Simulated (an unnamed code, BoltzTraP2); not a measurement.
## How the level of theory moves the band edges of Cu2O (Cuprite)

Wanted: gap, extrema and masses of Cu2O (Cuprite) under several levels of theory at one cell.

Program: the unnamed code. Level of theory: DFT PBEsol, scalar-relativistic, plane waves, PAW, in the first sound run; inputs show where later runs differ. Results are calculated unless marked as measured.

**What experiment says.**

“Magneto-absorption spectra of hydrogen-like yellow exciton series in cuprous oxide: excitons in strong magnetic fields” (2018, pmc:5959916) quotes from earlier work for Cu2O, cuprite (earlier experiment): effective mass (electron, lowest conduction band, in m0) 0.99 m0 [Literature cyclotron resonance value; may include polaronic enhancement].

The database entry behind the starting cell differs from later determinations by our own check (0.1 to 0.3 % short, probably kX units), so it need not match the best structure at ambient conditions.

**1. Starting point**

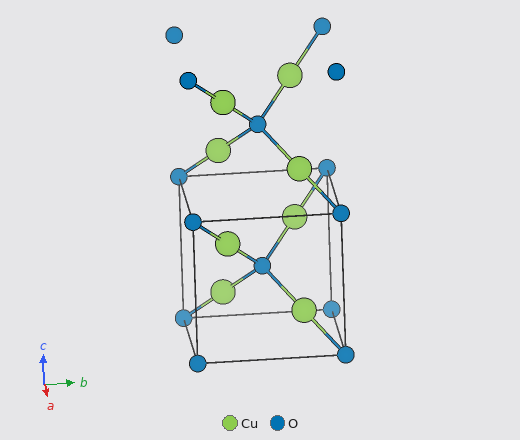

The starting structure, seen slightly off an axis (copper green, oxygen blue). 1×1×2 cells are drawn. Bonds to atoms that aren't drawn are left out. Some periodic images of atoms are drawn too.

**2. Run at the given cell**

The cell keeps its given size, so that the results do not carry the functional's error in volume. Symmetry or small forces leave the ions in place.

input.yaml reads:

```yaml
crystal:
  lattice:
    - [4.26, 0.0, 0.0]
    - [0.0, 4.26, 0.0]
    - [0.0, 0.0, 4.26]
  atoms:
    - { symbol: Cu, position: [0.25, 0.25, 0.25] }
    - { symbol: Cu, position: [0.25, 0.75, 0.75] }
    - { symbol: Cu, position: [0.75, 0.75, 0.25] }
    - { symbol: Cu, position: [0.75, 0.25, 0.75] }
    - { symbol: O, position: [0.0, 0.0, 0.0] }
    - { symbol: O, position: [0.5, 0.5, 0.5] }
kpoints:
  mp_grid: { grid: [8, 8, 8] }
hamiltonian:
  xc: pbesol
scf:
  occupations: { method: gaussian, width: 0.02 }
output:
  forces: true
  stress: true
  eigenvalues: true
  populations: true
```

Started as:

```console
> dft run input.yaml --threads 4 --pin off --max-ram 16384MiB --backend cpu --events-out ev --progress --plain --runs-dir out
```

Numbers of over 12 decimals in the logs are rounded to 6 here.

Log:

```text
Engine: dft, aarch64-unknown-linux-gnu
Pseudopotentials: kind: paw
Pseudopotential: Cu, paw, valence charge 19, recommended cutoff 420 eV (normal), Cu.paw
Pseudopotential: O, paw, valence charge 6, recommended cutoff 420 eV (normal), O.paw
Functional definition: PBEsol
  exchange = pbesol_x
  correlation = pbesol_c
Crystal: 6 atoms, lattice volume = 77.309 Å³
[...]
k-point 2: bands = [... 40 lower, 9.2802, 9.4441, 10.6749, 10.6749, 11.8516, 12.9010, 13.3723, 17.7453, ... 5 higher]
  k-point 34: bands = [... 40 lower, 9.8188, 10.2600, 10.2600, 10.2600, 13.1954, 13.1954, 13.1954, 15.6672, ... 5 higher]
--- Löwdin populations: 6 sites ---
  site symbol       q [e]
     0     Cu     18.4472
     1     Cu     18.4472
     2     Cu     18.4472
     3     Cu     18.4472
     4      O      6.9160
     5      O      6.9160
  spilling = 0.004311 (of n_electrons = 88.000000)
[key lines of the parts left out:]
SCF converged after 8 iterations
Free energy (F): -27473.924407 eV
Fermi energy:    11.076296 eV
P = ⅓ Tr σ = -3.2723 GPa (-32.723 kbar)
```

The job ended after 2.3 s (4 threads of Arm Neoverse V2, shared host; peak memory 0.45 GiB).

Numbers from this step:

```yaml
free_energy: -27473.9244 eV
pressure: -3.272 GPa
energy_per_atom: -4578.9874 eV
volume_per_atom: 12.88 Å³
vbm_k: 0, 0, 0
cbm_k: 0, 0, 0
gap_on_the_ground_state_mesh: 0.4982 eV
direct_gap_on_the_ground_state_mesh: 0.4982 eV
```

At this level the gap is 0.50 eV on the k-mesh of the self-consistent run, which can miss the band edges.

**3. Curvature at the band edges**

The curvature is taken from levels at small steps around each extremum, in 13 directions and at two step lengths.

input.yaml, the sections that differ from step 2:

```yaml
scf:
  occupations: { method: gaussian, width: 0.01 }
  n_extra_bands: 12
output:
  eigenvalues: true
  eigenstates:
    kpoints:
      - [0.0, 0.0, 0.0]
      - [0.005424, 0.0, 0.0]
      - [0.0, 0.005424, 0.0]
      - [0.0, 0.0, 0.005424]
      - [0.003835348, 0.003835348, 0.0]
      - [0.003835348, -0.003835348, 0.0]
      - [0.003835348, 0.0, 0.003835348]
      - [0.003835348, 0.0, -0.003835348]
      [... 151 more points cut here ...]
checkpoint:
  read: start.run
  write: ck
  compress: false
  write_wavefunctions: false
  write_every: 100000
# crystal, kpoints, hamiltonian: as in step 2
```

Log:

```text
Warning: checkpoint.read: basis.xc_grid differs: saved 2, current 1 (points along each axis for each point of the dense box; where the key is left out runs that use forces, runs that use the stress, dielectric runs by a finite field, finite-displacement phonons, runs of phonons.displacement_patterns under a GGA or a meta-GGA, phonons by method: dfpt, dielectric runs by the response, runs on support functions, runs on [...]
[...]
--- Band table (eV; the first three rows and the last of 35) ---
  k-point 0: bands = [... 40 lower, 9.2783, 10.8267, 10.8267, 10.8267, 11.3249, 11.9741, 11.9741, 18.6929, ... 8 higher]
  k-point 1: bands = [... 40 lower, 9.2628, 10.2216, 10.7874, 10.7874, 11.4615, 12.2315, 12.6229, 18.3580, ... 8 higher]
  k-point 2: bands = [... 40 lower, 9.2802, 9.4440, 10.6748, 10.6748, 11.8516, 12.9010, 13.3723, 17.7453, ... 8 higher]
  k-point 34: bands = [... 40 lower, 9.8188, 10.2599, 10.2599, 10.2599, 13.1954, 13.1954, 13.1954, 15.6672, ... 8 higher]
[key lines of the parts left out:]
SCF converged after 2 iterations
Free energy (F): -27473.924413 eV
Fermi energy:    11.075928 eV
```

The job ended after 7.3 s (4 threads; peak memory 0.57 GiB; 28 s of CPU time).

This step gave:

```yaml
gap: 0.4982 eV
least_direct_gap_at_the_extrema: 0.4982 eV
```

Principal masses from central differences at 0.008 and 0.03 1/Å; none where several bands meet, where no mass tensor could be fitted or where the gap at the point is too small for a parabola. Band extrema:

| band | point | k1 | k2 | k3 | valleys in the zone | degeneracy | E - E_VBM (eV) | direct gap there (eV) | m1 (m_e) | m2 (m_e) | m3 (m_e) | DOS mass of one valley (m_e) | conductivity mass (m_e) | non-parabolicity (1/eV) |
| --- | --- | --- | --- | --- | --- | --- | --- | --- | --- | --- | --- | --- | --- | --- |
| conduction | Γ | 0 | 0 | 0 | 1 | 1 | 0.4982 | 0.4982 | 0.94 | 0.94 | 0.94 | 0.94 | 0.94 | - |
| valence | Γ | 0 | 0 | 0 | 1 | 3 | 0 | 0.4982 | - | - | - | - | - | - |
| valence | R | -0.5 | -0.5 | -0.5 | 1 | 3 | -0.5668 | 2.936 | - | - | - | - | - | - |

The refined gap is 0.498 eV, within a few meV of the value on the ground-state mesh. The valence top is threefold here, which spin–orbit coupling would split.

**4. Self-consistent run, PBE with spin–orbit coupling**

This step: DFT PBE, spin-orbit coupling, plane waves, PAW (unnamed code).

input.yaml, the sections that differ from step 3:

```yaml
hamiltonian:
  xc: pbe
  pseudopotentials: { kind: paw_fr }
scf:
  occupations: { method: gaussian, width: 0.01 }
output:
  forces: true
  stress: true
  eigenvalues: true
  populations: true
magnetization:
  noncollinear: true
  spin_orbit: true
# crystal, kpoints: as in step 3
# checkpoint: removed
```

Log:

```text
[...]
non-collinear run that drives no moment, with spin-orbit: no starting moment large enough to seed its density (crystal.atoms[].spin), no starting occupations that ask for one, no magnetisation constraint and no magnetic field, so the semilocal B_xc is pinned to zero
Crystal: 6 atoms, lattice volume = 77.309 Å³
[...]
k-point 34: bands = [... 84 lower, 10.3945, 10.3945, 10.5187, 10.5187, 13.3604, 13.3604, 13.4528, 13.4528, ... 14 higher]
--- Löwdin populations: 6 sites ---
  site symbol       q [e]
     0     Cu     18.4427
     1     Cu     18.4427
     2     Cu     18.4427
     3     Cu     18.4427
     4      O      6.9321
     5      O      6.9321
  spilling = 0.004148 (of n_electrons = 88.000000)
[key lines of the parts left out:]
SCF converged after 10 iterations
Magnetization: |M| = 0.0000 μB,  M = (+0.0000, +0.0000, +0.0000) μB
Free energy (F): -27634.441199 eV
Fermi energy:    11.312864 eV
P = ⅓ Tr σ = 3.1968 GPa (31.968 kbar)
```

It took 19 s on 4 threads; peak memory 1 GiB; 76 s of CPU time.

This step gave:

```
free energy                         : -27634.4412 eV
pressure                            : 3.197 GPa
energy per atom                     : -4605.7402 eV
gap on the ground-state mesh        : 0.4487 eV
direct gap on the ground-state mesh : 0.4487 eV
```

Between step 2 and this run (PBE spin-orbit and smearing width 0.01 eV) the value for the gap on the ground-state mesh moves from 0.498 eV to 0.449 eV.

**5. Curvature at the band edges, PBE with spin–orbit coupling**

input.yaml, the sections that differ from step 4:

```yaml
scf:
  occupations: { method: gaussian, width: 0.01 }
  n_extra_bands: 24
output:
  eigenvalues: true
  eigenstates:
    kpoints:
      - [0.0, 0.0, 0.0]
      - [0.005424, 0.0, 0.0]
      - [0.0, 0.005424, 0.0]
      - [0.0, 0.0, 0.005424]
      - [0.003835348, 0.003835348, 0.0]
      - [0.003835348, -0.003835348, 0.0]
      - [0.003835348, 0.0, 0.003835348]
      - [0.003835348, 0.0, -0.003835348]
      [... 151 more points cut here ...]
checkpoint:
  read: start.run
  write: ck
  compress: false
  write_wavefunctions: false
  write_every: 100000
# crystal, kpoints, hamiltonian, magnetization: as in step 4
```

Log:

```text
[...]
Crystal: 6 atoms, lattice volume = 77.309 Å³
Basis set: ecut = 420 eV, 1503 PW (Γ)
Bands: 112, of which v1, the nominal top of the filled ones, is band 88 counted from 1 (87 counted from 0)
Symmetry: 48 space group operations + 48 with time reversal
[...]
k-points: 35 of 512
[...]
k-point 0: bands = [... 84 lower, 10.9596, 10.9596, 11.0885, 11.0885, 11.5372, 11.5372, 12.2107, 12.2107, ... 20 higher]
  k-point 1: bands = [... 84 lower, 10.9210, 10.9210, 11.0106, 11.0106, 11.6725, 11.6725, 12.4652, 12.4652, ... 20 higher]
  k-point 2: bands = [... 84 lower, 10.8127, 10.8127, 10.8942, 10.8942, 12.0597, 12.0597, 13.1297, 13.1297, ... 20 higher]
  k-point 34: bands = [... 84 lower, 10.3945, 10.3945, 10.5187, 10.5187, 13.3604, 13.3604, 13.4528, 13.4528, ... 20 higher]
[key lines of the parts left out:]
SCF converged after 3 iterations
Magnetization: |M| = 0.0000 μB,  M = (+0.0000, +0.0000, +0.0000) μB
Free energy (F): -27634.441217 eV
Fermi energy:    11.312889 eV
```

Elapsed: 1.9 min, on 4 threads; peak memory 1.6 GiB; 7.5 min of CPU time.

Numbers from this step:

* gap: 0.4487 eV
* valence splittings: 0.1289, 0.1289 eV below the top, at the valence-band maximum
* split-off energy at Γ: -0.1289 eV
* least direct gap at the extrema: 0.4487 eV

Principal masses from central differences at 0.008 and 0.03 1/Å; none where several bands meet, where no mass tensor could be fitted or where the gap at the point is too small for a parabola. Band extrema:

| band | point | k1 | k2 | k3 | valleys in the zone | degeneracy | E - E_VBM (eV) | direct gap there (eV) | m1 (m_e) | m2 (m_e) | m3 (m_e) | DOS mass of one valley (m_e) | conductivity mass (m_e) | non-parabolicity (1/eV) |
| --- | --- | --- | --- | --- | --- | --- | --- | --- | --- | --- | --- | --- | --- | --- |
| conduction | Γ | 0 | 0 | 0 | 1 | 2 | 0.4487 | 0.4487 | 0.95 | 0.95 | 0.95 | 0.95 | 0.95 | - |
| valence | Γ | 0 | 0 | 0 | 1 | 2 | 0 | 0.4487 | 0.357 | 0.357 | 0.357 | 0.357 | 0.357 | - |
| valence | R | -0.5 | -0.5 | -0.5 | 1 | 2 | -0.5699 | 2.842 | 1.19 | 1.19 | 1.19 | 1.19 | 1.19 | - |

The gap goes from 0.50 eV at the first level to 0.45 eV.

**6. Ground state, BLYP**

This step: DFT BLYP, scalar-relativistic, plane waves, PAW (unnamed code).

input.yaml, the sections that differ from step 5:

```yaml
hamiltonian:
  xc: blyp
scf:
  occupations: { method: gaussian, width: 0.01 }
output:
  forces: true
  stress: true
  eigenvalues: true
  populations: true
# crystal, kpoints: as in step 5
# magnetization: removed
# checkpoint: removed
```

Log:

```text
[...]
Crystal: 6 atoms, lattice volume = 77.309 Å³
Basis set: ecut = 420 eV, 1503 PW (Γ), exchange–correlation on 60×60×60 points (8 copies of the dense FFT grid, shifted against one another)
Bands: 53, of which v1, the nominal top of the filled ones, is band 44 counted from 1 (43 counted from 0)
Symmetry: 48 space group operations
[...]
k-points: 35 of 512
[...]
k-point 2: bands = [... 40 lower, 9.7496, 9.9809, 11.1515, 11.1515, 12.4875, 13.6269, 14.0220, 18.4165, ... 5 higher]
  k-point 34: bands = [... 40 lower, 10.3509, 10.7262, 10.7262, 10.7262, 13.9299, 13.9299, 13.9299, 16.2511, ... 5 higher]
--- Löwdin populations: 6 sites ---
  site symbol       q [e]
     0     Cu     18.4461
     1     Cu     18.4461
     2     Cu     18.4461
     3     Cu     18.4461
     4      O      6.9432
     5      O      6.9432
  spilling = 0.003741 (of n_electrons = 88.000000)
[key lines of the parts left out:]
SCF converged after 8 iterations
Free energy (F): -27673.693528 eV
Fermi energy:    11.631206 eV
P = ⅓ Tr σ = 8.5075 GPa (85.075 kbar)
```

Run time: 2.4 s. Hardware: 4 threads; peak memory 0.45 GiB.

This step gave:

* free energy: -27673.6935 eV
* pressure: 8.508 GPa
* energy per atom: -4612.2823 eV
* gap on the ground-state mesh: 0.6624 eV
* direct gap on the ground-state mesh: 0.6624 eV

Against step 2 (now BLYP and smearing width 0.01 eV), the gap on the ground-state mesh goes from 0.498 to 0.662 eV.

**7. Curvature at the band edges, BLYP**

Against step 3, at the same geometry, the functional changes.

input.yaml, the sections that differ from step 6:

```yaml
scf:
  occupations: { method: gaussian, width: 0.01 }
  n_extra_bands: 12
output:
  eigenvalues: true
  eigenstates:
    kpoints:
      - [0.0, 0.0, 0.0]
      - [0.005424, 0.0, 0.0]
      - [0.0, 0.005424, 0.0]
      - [0.0, 0.0, 0.005424]
      - [0.003835348, 0.003835348, 0.0]
      - [0.003835348, -0.003835348, 0.0]
      - [0.003835348, 0.0, 0.003835348]
      - [0.003835348, 0.0, -0.003835348]
      [... 151 more points cut here ...]
checkpoint:
  read: start.run
  write: ck
  compress: false
  write_wavefunctions: false
  write_every: 100000
# crystal, kpoints, hamiltonian: as in step 6
```

Total energies of two functionals don't compare.

Log:

```text
[...]
Crystal: 6 atoms, lattice volume = 77.309 Å³
Basis set: ecut = 420 eV, 1503 PW (Γ), exchange–correlation on 60×60×60 points (8 copies of the dense FFT grid, shifted against one another)
Bands: 56, of which v1, the nominal top of the filled ones, is band 44 counted from 1 (43 counted from 0)
Symmetry: 48 space group operations
[...]
k-points: 35 of 512
[...]
--- Band table (eV; the first three rows and the last of 35) ---
  k-point 0: bands = [... 40 lower, 9.7415, 11.2998, 11.2998, 11.2998, 11.9623, 12.7310, 12.7310, 19.2548, ... 8 higher]
  k-point 1: bands = [... 40 lower, 9.7260, 10.7530, 11.2613, 11.2613, 12.0987, 12.9765, 13.3113, 18.9689, ... 8 higher]
  k-point 2: bands = [... 40 lower, 9.7495, 9.9808, 11.1514, 11.1514, 12.4875, 13.6269, 14.0220, 18.4165, ... 8 higher]
  k-point 34: bands = [... 40 lower, 10.3508, 10.7261, 10.7261, 10.7261, 13.9299, 13.9299, 13.9299, 16.2510, ... 8 higher]
[key lines of the parts left out:]
SCF converged after 2 iterations
Free energy (F): -27673.693528 eV
Fermi energy:    11.631133 eV
```

Wall time 7.1 s (4 threads); peak memory 0.58 GiB.

This step gave:

| Property | Result |
| --- | --- |
| gap | 0.6624 eV |
| least direct gap at the extrema | 0.6624 eV |

Principal masses from central differences at 0.008 and 0.03 1/Å; none where several bands meet, where no mass tensor could be fitted or where the gap at the point is too small for a parabola. Band extrema:

| band | point | k1 | k2 | k3 | valleys in the zone | degeneracy | E - E_VBM (eV) | direct gap there (eV) | m1 (m_e) | m2 (m_e) | m3 (m_e) | DOS mass of one valley (m_e) | conductivity mass (m_e) | non-parabolicity (1/eV) |
| --- | --- | --- | --- | --- | --- | --- | --- | --- | --- | --- | --- | --- | --- | --- |
| conduction | Γ | 0 | 0 | 0 | 1 | 1 | 0.6624 | 0.6624 | 0.94 | 0.94 | 0.94 | 0.94 | 0.94 | - |
| valence | Γ | 0 | 0 | 0 | 1 | 3 | 0 | 0.6624 | - | - | - | - | - | - |
| valence | R | -0.5 | -0.5 | -0.5 | 1 | 3 | -0.5737 | 3.204 | - | - | - | - | - | - |

The gap goes from 0.50 eV at the first level to 0.66 eV.

**8. Ground state, r2SCAN**

The same cell under r2SCAN, with the cutoff that its files recommend.

This step: DFT r2SCAN, scalar-relativistic, plane waves, PAW (unnamed code).

input.yaml, the sections that differ from step 7:

```yaml
hamiltonian:
  xc: r2scan
scf:
  occupations: { method: gaussian, width: 0.01 }
output:
  forces: true
  stress: true
  eigenvalues: true
  populations: true
  write_density: true
  write_potential: true
  elf: true
  volumetric_format: npy
# crystal, kpoints: as in step 7
# checkpoint: removed
```

Log:

```text
[...]
Crystal: 6 atoms, lattice volume = 77.309 Å³
Basis set: ecut = 500 eV, 1935 PW (Γ), exchange–correlation on 128×128×128 points (64 copies of the dense FFT grid, shifted against one another)
Bands: 53, of which v1, the nominal top of the filled ones, is band 44 counted from 1 (43 counted from 0)
Symmetry: 48 space group operations
[...]
k-points: 35 of 512
[...]
k-point 2: bands = [... 40 lower, 9.1589, 9.4410, 10.6571, 10.6571, 12.1043, 13.1966, 13.6315, 18.1404, ... 5 higher]
  k-point 34: bands = [... 40 lower, 9.8875, 10.2050, 10.2050, 10.2050, 13.5164, 13.5164, 13.5164, 16.0456, ... 5 higher]
--- Löwdin populations: 6 sites ---
  site symbol       q [e]
     0     Cu     18.4279
     1     Cu     18.4279
     2     Cu     18.4279
     3     Cu     18.4279
     4      O      6.9732
     5      O      6.9732
  spilling = 0.003885 (of n_electrons = 88.000000)
[key lines of the parts left out:]
SCF converged after 8 iterations
Free energy (F): -27659.838755 eV
Fermi energy:    11.187506 eV
P = ⅓ Tr σ = -1.2505 GPa (-12.505 kbar)
```

The job ended after 5 s (4 threads; peak memory 0.6 GiB; 19 s of CPU time).

Numbers from this step:

| Quantity | Value |
| --- | --- |
| free energy | -27659.8388 eV |
| pressure | -1.251 GPa |
| energy per atom | -4609.9731 eV |
| gap on the ground-state mesh | 0.7709 eV |
| direct gap on the ground-state mesh | 0.7709 eV |

For the gap on the ground-state mesh, step 6 gave 0.662 eV; this run, with r2SCAN and cutoff 500 eV, gives 0.771 eV.

**9. Effective masses, r2SCAN**

The geometry of step 7 again, with the functional and the cutoff changed.

input.yaml, the sections that differ from step 8:

```yaml
scf:
  occupations: { method: gaussian, width: 0.01 }
  n_extra_bands: 12
output:
  eigenvalues: true
  eigenstates:
    kpoints:
      - [0.0, 0.0, 0.0]
      - [0.005424, 0.0, 0.0]
      - [0.0, 0.005424, 0.0]
      - [0.0, 0.0, 0.005424]
      - [0.003835348, 0.003835348, 0.0]
      - [0.003835348, -0.003835348, 0.0]
      - [0.003835348, 0.0, 0.003835348]
      - [0.003835348, 0.0, -0.003835348]
      [... 151 more points cut here ...]
checkpoint:
  read: start.run
  write: ck
  compress: false
  write_wavefunctions: false
  write_every: 100000
# crystal, kpoints, hamiltonian: as in step 8
```

The cutoff isn't typed and follows the default for these files.

Log:

```text
[...]
Crystal: 6 atoms, lattice volume = 77.309 Å³
Basis set: ecut = 500 eV, 1935 PW (Γ), exchange–correlation on 128×128×128 points (64 copies of the dense FFT grid, shifted against one another)
Bands: 56, of which v1, the nominal top of the filled ones, is band 44 counted from 1 (43 counted from 0)
Symmetry: 48 space group operations
[...]
k-points: 35 of 512
[...]
--- Band table (eV; the first three rows and the last of 35) ---
  k-point 0: bands = [... 40 lower, 9.1598, 10.8021, 10.8021, 10.8021, 11.5730, 12.2842, 12.2842, 19.2334, ... 8 higher]
  k-point 1: bands = [... 40 lower, 9.1434, 10.2410, 10.7643, 10.7643, 11.7107, 12.5334, 12.8835, 18.8892, ... 8 higher]
  k-point 2: bands = [... 40 lower, 9.1589, 9.4411, 10.6572, 10.6572, 12.1044, 13.1966, 13.6315, 18.1404, ... 8 higher]
  k-point 34: bands = [... 40 lower, 9.8876, 10.2050, 10.2050, 10.2050, 13.5164, 13.5164, 13.5164, 16.0456, ... 8 higher]
[key lines of the parts left out:]
SCF converged after 2 iterations
Free energy (F): -27659.838755 eV
Fermi energy:    11.187580 eV
```

Run time: 12 s. Hardware: 4 threads; peak memory 0.74 GiB; 49 s of CPU time.

This step gave:

```
gap                             : 0.7709 eV
least direct gap at the extrema : 0.7709 eV
```

Principal masses from central differences at 0.008 and 0.03 1/Å; none where several bands meet, where no mass tensor could be fitted or where the gap at the point is too small for a parabola. Band extrema:

| band | point | k1 | k2 | k3 | valleys in the zone | degeneracy | E - E_VBM (eV) | direct gap there (eV) | m1 (m_e) | m2 (m_e) | m3 (m_e) | DOS mass of one valley (m_e) | conductivity mass (m_e) | non-parabolicity (1/eV) |
| --- | --- | --- | --- | --- | --- | --- | --- | --- | --- | --- | --- | --- | --- | --- |
| conduction | Γ | 0 | 0 | 0 | 1 | 1 | 0.7709 | 0.7709 | 0.931 | 0.931 | 0.931 | 0.931 | 0.931 | - |
| valence | Γ | 0 | 0 | 0 | 1 | 3 | 0 | 0.7709 | - | - | - | - | - | - |
| valence | R | -0.5 | -0.5 | -0.5 | 1 | 3 | -0.597 | 3.311 | - | - | - | - | - | - |

The gap goes from 0.50 eV at the first level to 0.77 eV.

(Part 1 of 2 ends here.)

[Launcher and loader lines and one remark on files are left out of these logs.]

[Logs are printed without paths, hosts, clocks, repeated set-up lines and the standing remarks that a program may print on its own settings, such as how far it seeks lower states.]

[Hosts, paths, dates, database ids (printed as entryN), source tags and the programs' standing remarks are cut or masked in the printed files.]
